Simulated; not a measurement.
# Magnetic order in a calculation of HfFe₆Ge₆

HfFe₆Ge₆ (space group P6/mmm, No. 191). Collinear spins, PBEsol. Arrows show the moments; their direction in space is only a way to draw them. Other atoms are drawn small. Thin lines mark a cell that repeats in the calculation.

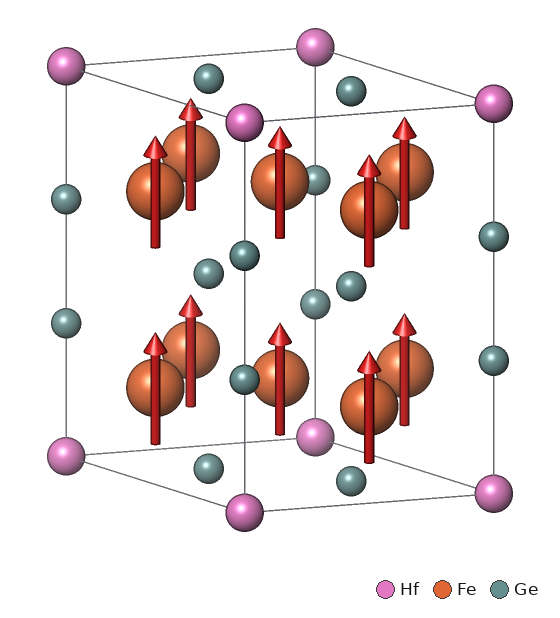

The Fe atoms carry 1.51 μB each, as the program attributes them to the atoms. All Fe moments point the same way: the order is ferromagnetic. One run doesn't tell whether another order has a lower energy.

Run time: 46 s on 8 threads of Arm Neoverse V1, shared host (SCF, PBEsol, spin-polarised, HfFe6Ge6, 13 atoms, k-mesh 10×10×6, cutoff 420 eV).
